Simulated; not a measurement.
## Single-point calculation of LaN₃H₆ (charge +1)

- system: LaN₃H₆ (La(NH2)3), charge +1, multiplicity 2
- method: UKS PBE0-D4/def2-SVP

The geometry comes from this level: r2SCAN-D4/def2-SVP.

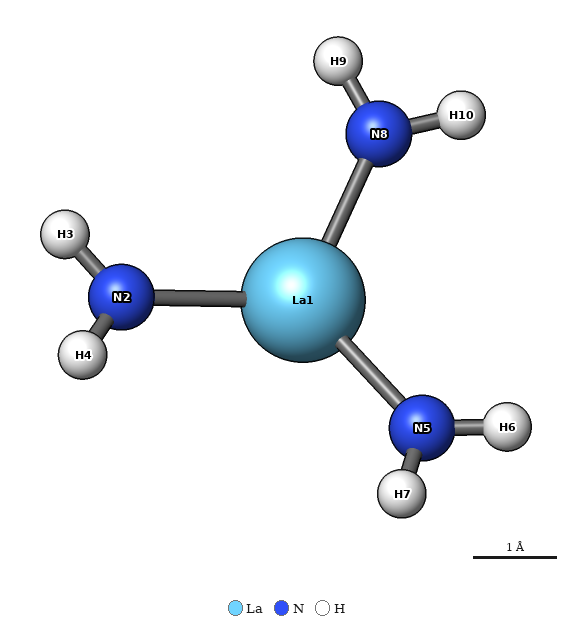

*The input geometry (ball-and-stick view, seen at a tilt; atoms are numbered from 1 in the order of the input). Sticks mark near contacts.*

Bond lengths as drawn: H–N 1.02 Å and La–N 2.32 Å.

**Input file**
```yaml
crystal:
  periodic: [false, false, false]
  atoms:
    - {symbol: La, position_ang: [-0.042005, 0.022792, -0.422948]}
    - {symbol: N, position_ang: [2.270479, 0.035383, -0.280795]}
    - {symbol: H, position_ang: [2.895101, -0.774663, -0.242178]}
    - {symbol: H, position_ang: [2.882345, 0.845976, -0.152841]}
    - {symbol: N, position_ang: [-1.160030, 1.962404, 0.172600]}
    - {symbol: H, position_ang: [-2.147890, 2.058319, 0.423196]}
    - {symbol: H, position_ang: [-0.758108, 2.890645, 0.329918]}
    - {symbol: N, position_ang: [-1.124126, -1.989491, -0.040655]}
    - {symbol: H, position_ang: [-0.705882, -2.922095, 0.016401]}
    - {symbol: H, position_ang: [-2.109884, -2.129290, 0.197301]}
basis:
  gaussian: {orbitals: def2-SVP}
total_charge: 1
magnetization: {spin_polarized: true, initial_magnetization: 1}
hamiltonian: {xc: pbe0, dispersion: d4}
output: {orbitals: {seedname: orbitals}}
```

Launch command:
```bash
dft run in.yaml --threads 4 --pin off --events-out ev --progress --plain --max-ram 3916MiB
```

**Output**
```
Functional definition: PBE0
  name "PBE0"
  cite "Adamo & Barone, J. Chem. Phys. 110, 6158 (1999) doi:10.1063/1.478522"
  cite "Perdew, Burke & Ernzerhof, Phys. Rev. Lett. 77, 3865 (1996) doi:10.1103/PhysRevLett.77.3865"
  parent pbe
  parameter a = 0.25
  parameter kappa = 0.804
  parameter beta = 0.06672455060314922
  exchange = (1 - a)*pbe_x(kappa = kappa, mu = beta*pi^2/3) + a*exact_x
  correlation = pbe_c(beta = beta)
1187 factors; their error is unknown
mean field evaluation 1: about -5388.5216 eV, gradient 7.6e1 eV
mean field evaluation 2: about -5318.7767 eV, gradient 1.3e2 eV
mean field evaluation 4: about -5412.5257 eV, gradient 1.0e1 eV
mean field evaluation 8: about -5413.1031 eV, gradient 1.8e-1 eV
mean field evaluation 16: about -5413.1219 eV, gradient 2.6e-2 eV
mean field evaluation 32: about -5413.0020 eV, gradient 4.6e0 eV
mean field -5413.12191475 eV, -198.9285612213 hartree, gradient 1.6e-5 eV, S^2 0.788850; 2 other end points of the search recorded, 0 dependent functions left out
reference -5413.12197643 eV, -198.9285634879 hartree; 19, 18 occupied and 85, 86 virtual orbitals, 1187 factors
Total energy: -5413.24164030 eV, -198.9329610542 hartree
```

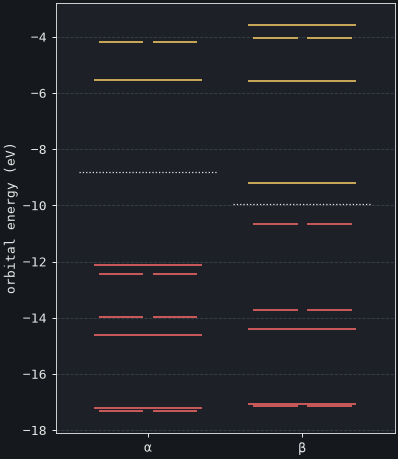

*Orbital energies near the frontier for α and β spins; the dotted line parts filled from empty levels, and levels within 0.02 eV of each other stand side by side.*

α: highest filled −12.12 eV, lowest empty −5.53 eV, 6.59 eV apart; β: highest filled −10.66 eV, lowest empty −9.21 eV, 1.45 eV apart.

**Results in brief**

| quantity | value |
| --- | --- |
| outcome | converged |
| total energy | −5413.2416 eV |
| mean-field energy | −5413.1220 eV |
| dispersion energy | −0.1197 eV |
| ⟨S²⟩ | 0.789 |
| SCF solution under orbital rotations | stable |
| HOMO (either spin) | −10.66 eV |
| LUMO (either spin) | −9.21 eV |
| hardware | 4 threads of Arm Neoverse V1, 23 GiB of memory available, shared host |
| wall time | 3 s (CPU time 11 s) |
| peak memory | 0.28 GiB |
